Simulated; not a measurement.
# Dielectric-response calculation, with input and output: ScHO₂

- system: ScHO₂ (P2₁/m, 8 atoms in the cell)
- method: DFT, r2SCAN, plane waves, PAW, no spin polarisation

The structure derives from a Materials Project entry. The geometry comes from this level: r2SCAN. Figures and captions count atoms from 1; the log counts them from 0 in places.

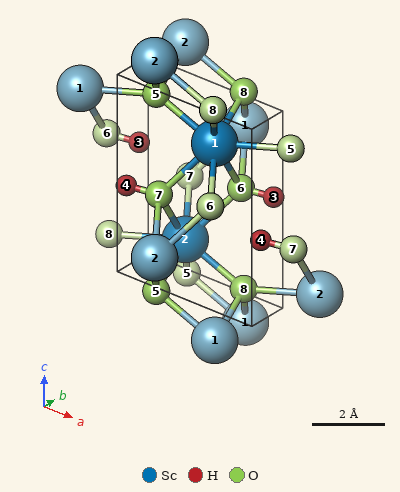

Fig. 1: The structure as given in the input (ball-and-stick view of the cell of the calculation, seen slightly off an axis; neighbours outside the cell are drawn fainter; atoms are numbered from 1 in the order of the input). An atom can appear more than once, as a periodic image.

**The input**
```yaml
crystal:
  lattice:
    - [4.1117437749, 0.0, 0.0081477259]
    - [0.0, 3.3415377361, 0.0]
    - [-1.8839080969, 0.0, 5.2269901033]
  atoms:
    - { symbol: Sc, position: [0.666668541, 0.25, 0.813497503] }
    - { symbol: Sc, position: [0.333331459, 0.75, 0.186502497] }
    - { symbol: H, position: [0.9903844307, 0.75, 0.5836568602] }
    - { symbol: H, position: [0.0096155693, 0.25, 0.4163431398] }
    - { symbol: O, position: [0.2316016887, 0.25, 0.9432810794] }
    - { symbol: O, position: [0.7484813865, 0.75, 0.5623107756] }
    - { symbol: O, position: [0.2515186135, 0.25, 0.4376892244] }
    - { symbol: O, position: [0.7683983113, 0.75, 0.0567189206] }
kpoints:
  mp_grid: { grid: [6, 6, 4] }
hamiltonian:
  xc: r2scan
scf:
  occupations: { method: fixed }
dielectric: {}
```

Hardware: 4 threads of Arm Neoverse V1, 24 GiB of memory available, shared host.

Launch command:
```bash
dft run input.yaml --threads 4 --pin off --max-ram 5529MiB --backend cpu --events-out ev --progress --plain --runs-dir out
```

**Log**
```
Engine: dft, aarch64-unknown-linux-gnu
Pseudopotentials: kind: paw
Pseudopotential: Sc, paw, valence charge 11, recommended cutoff 500 eV (meta_gga), Sc.paw
Pseudopotential: H, paw, valence charge 1, recommended cutoff 500 eV (meta_gga), H.paw
Pseudopotential: O, paw, valence charge 6, recommended cutoff 500 eV (meta_gga), O.paw
Functional definition: r2SCAN
  parameter k0 = 0.174
  parameter k1 = 0.065
  parameter a1 = 4.9479
  exchange = r2scan_x(k0 = k0, k1 = k1, a1 = a1)
  correlation = r2scan_c
Crystal: 8 atoms, lattice volume = 71.868 Å³
Basis set: ecut = 500 eV, 1821 PW (Γ), exchange–correlation on 120×120×180 points (64 copies of the dense FFT grid, shifted against one another)
Bands: 32, of which v1, the nominal top of the filled ones, is band 24 counted from 1 (23 counted from 0)
Symmetry: 4 space group operations
k-points: 76 of 144 (irreducible under 1 space group operation, time reversal used)
Non-local potential: Sc, projectors of the file, l = 0: 3, l = 1: 2, l = 2: 3, l = 3: 1
Non-local potential: H, projectors of the file, l = 0: 2, l = 1: 1
Non-local potential: O, projectors of the file, l = 0: 2, l = 1: 2, l = 2: 1
PAW form: soft (Blöchl's): semilocal exchange-correlation on the pseudo side does not see the compensation charge
PAW frozen core: Sc, regenerated for the run's functional (the file was generated under x = pbe(κ = 0.804, μ = 0.2195149727645171), c = pbe(β = 0.06672455060314922))
PAW frozen core: O, regenerated for the run's functional (the file was generated under x = pbe(κ = 0.804, μ = 0.2195149727645171), c = pbe(β = 0.06672455060314922))
PAW one-centre angular grid: Sc, 590 points (default); XC on 160 Gauss nodes
PAW one-centre angular grid: H, 302 points (default); XC on 160 Gauss nodes
PAW one-centre angular grid: O, 302 points (default); XC on 160 Gauss nodes
Initial density: superposition of atomic densities (neutral atoms: chi_scale 0, normalization atom), corrected by the library's trained network
Initial wavefunctions: pseudopotential atomic-orbital guess
Functional: x = r2scan, c = r2scan; τ floored in thin density (d = 2e-4 eV/Å³)
SCF iter   1: F=—  HF=-6599.245222 eV  |F-HF|=—  |Δ(HF+E_count)|=         —  Δρ=1.48e-2  dr2=1.73e-1  dr2_τ=4.10e-1  ethr=1.77e-3  ⟨swp⟩=4.2  Hψ=9039  notcnv=0  defer=306
preconditioner: auto → Resta (q_TF=auto, 2.551 Å⁻¹)  ε∞=3.5  [insulator: Δε(μ)=4.846 eV  Ē_g=18.548 eV  n_scr=26 (ndim 8)  ℏωp=29.1 eV  f_vac=0.012  ε∞_Penn≈3.5]
SCF iter   2: F=—  HF=-6599.307891 eV  |F-HF|=—  |Δ(HF+E_count)|=   6.27e-2  Δρ=6.31e-3  dr2=1.13e-2  dr2_τ=5.60e-3  ethr=3.61e-4  ⟨swp⟩=2.0  Hψ=4436  notcnv=0  defer=389
SCF iter   3: F=—  HF=-6599.303811 eV  |F-HF|=—  |Δ(HF+E_count)|=   4.08e-3  Δρ=2.64e-3  dr2=2.64e-3  dr2_τ=3.08e-4  ethr=2.35e-5  ⟨swp⟩=2.1  Hψ=3684  notcnv=0  defer=456
SCF iter   4: F=—  HF=-6599.305394 eV  |F-HF|=—  |Δ(HF+E_count)|=   1.58e-3  Δρ=7.60e-4  dr2=2.51e-4  dr2_τ=5.83e-5  ethr=5.51e-6  ⟨swp⟩=2.2  Hψ=4021  notcnv=0  defer=456
SCF iter   5: F=—  HF=-6599.305400 eV  |F-HF|=—  |Δ(HF+E_count)|=   5.98e-6  Δρ=2.43e-4  dr2=2.57e-5  dr2_τ=6.85e-6  ethr=5.22e-7  ⟨swp⟩=2.0  Hψ=3488  notcnv=0  defer=456
SCF iter   6: F=—  HF=-6599.305404 eV  |F-HF|=—  |Δ(HF+E_count)|=   4.08e-6  Δρ=5.20e-5  dr2=1.31e-6  dr2_τ=1.74e-7  ethr=5.35e-8  ⟨swp⟩=2.1  Hψ=3602  notcnv=0  defer=183
SCF iter   7: F=—  HF=-6599.305404 eV  |F-HF|=—  |Δ(HF+E_count)|=   8.44e-7  Δρ=1.65e-5  dr2=1.82e-7  dr2_τ=1.20e-8  ethr=2.74e-9  ⟨swp⟩=2.1  Hψ=4078  notcnv=0  defer=178
SCF iter   8: F=—  HF=-6599.305404 eV  |F-HF|=—  |Δ(HF+E_count)|=   1.49e-8  Δρ=2.39e-6  dr2=3.23e-9  dr2_τ=1.82e-10  ethr=3.80e-10  ⟨swp⟩=2.0  Hψ=3171  notcnv=0  defer=178
SCF iter   9: F=—  HF=-6599.305404 eV  |F-HF|=—  |Δ(HF+E_count)|=   1.48e-9  Δρ=4.52e-7  dr2=1.64e-10  dr2_τ=1.10e-11  ethr=6.72e-12  ⟨swp⟩=2.2  Hψ=3891  notcnv=0  defer=178
SCF iter  10: F=-6599.305404 eV  HF=-6599.305404 eV  |F-HF|=1.82e-12  |Δ(HF+E_count)|=  1.64e-11  Δρ=5.03e-8  dr2=1.35e-12  dr2_τ=1.20e-13  ethr=1.00e-12  ⟨swp⟩=8.8  Hψ=7699  notcnv=0
SCF 1 converged in 10 iterations: F = -6599.305404 eV  dr2 = 1.35e-12
  greatest PAW one-centre occupation: 0.998 electrons in one spin orbital (limit 2), on the Sc atom at site 1 (counted from 0), in its partial waves of l = 0
NSCF: frozen V_eff on 2 k-points
DFPT response loops at Γ: preconditioner auto → none (the input reference at scf.mixing.eps_inf says where Resta's filter doesn't serve); β = 0.50; Broyden in place of MSR1
── the response to a field inside a basis, on 6×6×4 k-points: an SCF that follows is theirs, and a resumed run solves both again ──
Bands: 25, of which v1, the nominal top of the filled ones, is band 24 counted from 1 (23 counted from 0)
k-points: 36 of 144
Initial density: handed on by an earlier stage of this run
Initial wavefunctions: pseudopotential atomic-orbital guess (no wavefunctions were taken with the density)
Eigensolver: Dense (36 Hₖ)
SCF iter   1: F=—  HF=-6599.267053 eV  |F-HF|=—  |Δ(HF+E_count)|=         —  Δρ=2.42e-4  dr2=7.96e-6  dr2_τ=1.93e-5  ethr=1.00e-1
preconditioner: auto → Resta (q_TF=auto, 2.551 Å⁻¹)  ε∞=3.9  [insulator: Δε(μ)=4.747 eV  Ē_g=17.010 eV  n_scr=26 (ndim 8)  ℏωp=29.1 eV  f_vac=0.013  ε∞_Penn≈3.9]
SCF iter   2: F=—  HF=-6599.267068 eV  |F-HF|=—  |Δ(HF+E_count)|=   1.53e-5  Δρ=1.27e-4  dr2=1.96e-6  dr2_τ=1.72e-6  ethr=1.66e-8
SCF iter   3: F=—  HF=-6599.267072 eV  |F-HF|=—  |Δ(HF+E_count)|=   3.69e-6  Δρ=3.11e-5  dr2=3.89e-7  dr2_τ=9.93e-8  ethr=4.09e-9
SCF iter   4: F=-6599.267072 eV  HF=-6599.267072 eV  |F-HF|=6.92e-9  |Δ(HF+E_count)|=   3.85e-7  Δρ=4.91e-6  dr2=8.10e-9  dr2_τ=2.05e-9  ethr=8.11e-10
SCF 1 converged in 4 iterations: F = -6599.267072 eV  dr2 = 8.10e-9
DFPT response loops at Γ: mixed as the last ones told, above
SCF converged after 10 iterations
Free energy (F): -6599.305404 eV
Harris-Foulkes:  -6599.305404 eV  (|F-HF|=1.82e-12)
Internal energy: -6599.305404 eV  (E = F + TS)
E sigma→0 (E₀):  -6599.305404 eV
Fermi energy:    7.528508 eV
--- Per-component energies (eV) ---
  E_band       = -366.292847
  E_kinetic    = 1265.215030
  E_local      = -2882.931062  (includes V_loc(G=0)·N_el)
  E_nonlocal   = 347.030708
  E_hartree    = 993.181183
  E_xc         = -518.835689
  E_vxc        = -741.669057  (∫ρ·V_xc dr)
  E_paw        = -2567.009828  (= ΣΔE_a)
  E_vpaw       = -388.332262  (= ΣTr[D̂ρ^β])
  E_aug_tail   = 0.003265  (compensation charges beyond the density's cutoff)
  E_vtau       = 48.028180  (kinetic-family band-sum trace: ∫τ·v_τ [+ j·A + Jᵃ·Aᵃ] dr)
  E_ewald      = -3235.354264
  E_core_change = -0.604747  (= ΣΔE_core)
  E_smearing   = -0.000000  (= −TS)
  E_closure    = -0.000000  (closes the sum)
  Σ components = -6599.305404   (vs F -6599.305404, Δ=0.00e0)
--- Band table (eV; the first three rows and the last of 76) ---
  k-point 0: bands = ["-41.7028", "-41.6493", "-19.6219", "-19.3762", "-19.2973", "-19.2572", "-19.2426", "-19.1929", "-12.3769", "-11.1290", "-9.5813", "-9.1432", "0.5719", "3.2191", "3.3905", "4.2734", "4.5550", "4.5857", "5.2716", "6.1413", "6.5265", "6.9521", "7.0636", "7.5272", "12.3332", "12.5452", "13.1591", "13.3912", "13.9958", "13.9986", "14.2543", "14.8664"]
  k-point 1: bands = ["-41.6999", "-41.6523", "-19.5762", "-19.3917", "-19.3109", "-19.2913", "-19.2284", "-19.1990", "-12.2969", "-11.1473", "-9.6542", "-9.1472", "0.6297", "3.1044", "3.7007", "4.2792", "4.5388", "4.8389", "5.1383", "6.0955", "6.3441", "6.5120", "7.0562", "7.5282", "12.4468", "12.7009", "13.1613", "13.8335", "13.8997", "14.1290", "14.4663", "14.8025"]
  k-point 2: bands = ["-41.6965", "-41.6557", "-19.4904", "-19.4071", "-19.4034", "-19.2844", "-19.2153", "-19.2060", "-12.2097", "-11.1713", "-9.7276", "-9.1523", "0.6883", "3.0069", "4.1617", "4.3102", "4.5180", "5.0477", "5.1420", "5.6912", "5.8306", "6.5082", "7.0507", "7.5285", "12.6219", "12.9206", "13.1148", "13.6074", "14.1889", "14.3664", "14.6922", "15.1560"]
  k-point 75: bands = ["-41.6548", "-41.6548", "-19.6596", "-19.6596", "-19.3483", "-19.3483", "-19.2786", "-19.2786", "-11.5990", "-11.5990", "-9.0227", "-9.0227", "1.1002", "1.1002", "3.9212", "3.9212", "5.1502", "5.1502", "5.5454", "5.5454", "6.3728", "6.3728", "6.5332", "6.5332", "13.0249", "13.0249", "13.5569", "13.5569", "13.8678", "13.8678", "14.8635", "14.8635"]
--- Dielectric response (ions clamped): 3 representative field directions + reference, inside a basis on a mesh of 144 k-points (Σ response iterations 21) ---
  ε∞ (high-frequency dielectric tensor):
        4.087893     0.000000    -0.036594
        0.000000     4.122041    -0.000000
       -0.036594    -0.000000     3.786777
  Born effective charges Z* (e; rows j = field, columns β = displacement):
    site 0:
         3.71975    0.00000    0.00697
         0.00000    3.81711   -0.00000
         0.00958   -0.00000    3.42371
    site 1:
         3.71975    0.00000    0.00697
         0.00000    3.81711   -0.00000
         0.00958   -0.00000    3.42371
    site 2:
         0.40544    0.00000   -0.09763
         0.00000    0.52711   -0.00000
        -0.08168   -0.00000    0.42205
    site 3:
         0.40544    0.00000   -0.09763
         0.00000    0.52711   -0.00000
        -0.08168   -0.00000    0.42205
    site 4:
        -2.83294   -0.00000    0.04210
        -0.00000   -2.56709    0.00000
         0.05652    0.00000   -1.82701
    site 5:
        -1.29225   -0.00000    0.04856
        -0.00000   -1.77713    0.00000
         0.01557    0.00000   -2.01875
    site 6:
        -1.29225   -0.00000    0.04856
        -0.00000   -1.77713    0.00000
         0.01557    0.00000   -2.01875
    site 7:
        -2.83294   -0.00000    0.04210
        -0.00000   -2.56709    0.00000
         0.05652    0.00000   -1.82701
  Z* charge neutrality: 2.930e-3 e pre-enforcement
  solved inside a basis spanned on kpoints, on 6×6×4 k-points, its susceptibility summed on 8×10×6: ε∞ is read to err by 1.3e-2, Z* by 1.3e-2 e (field_mesh: kpoints solves on kpoints); Z* is corrected for what the basis lacks
```

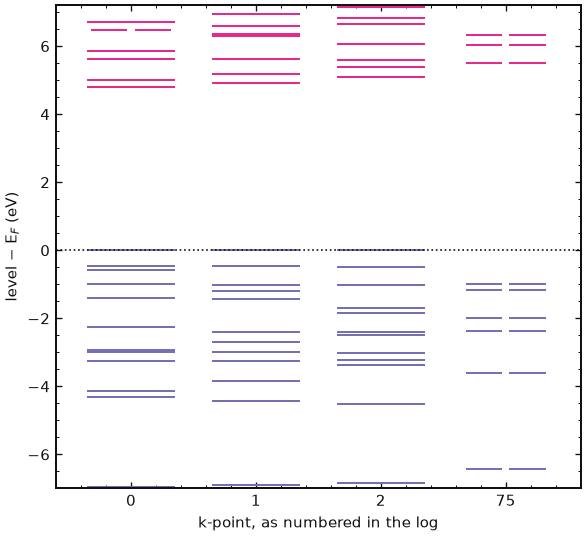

Fig. 2: Kohn–Sham levels near the Fermi level (dotted) at the few k-points that the log prints; levels within 0.02 eV of each other stand side by side. Among these points the highest filled and lowest empty levels are 4.80 eV apart; the gap on the full mesh, 4.56 eV, has an edge at a point that isn't printed.

**Summary**

| quantity | value |
| --- | --- |
| outcome | converged |
| space group (tolerance 0.01 Å) | P2₁/m (11) |
| electrons treated | 48 |
| free energy | −6599.3054 eV |
| Fermi energy | 7.529 eV |
| gap on the k-point mesh | 4.56 eV |
| ε∞ (xx, yy, zz) | 4.09, 4.12, 3.79 |
| Born charges (mean of the diagonal) | Sc1, Sc2 (3.65 e); O5, O8 (−2.41 e); O6, O7 (−1.70 e); H3, H4 (0.45 e) |
| wall time | 1.7 min (CPU time 6.7 min) |
| peak memory | 1.6 GiB |
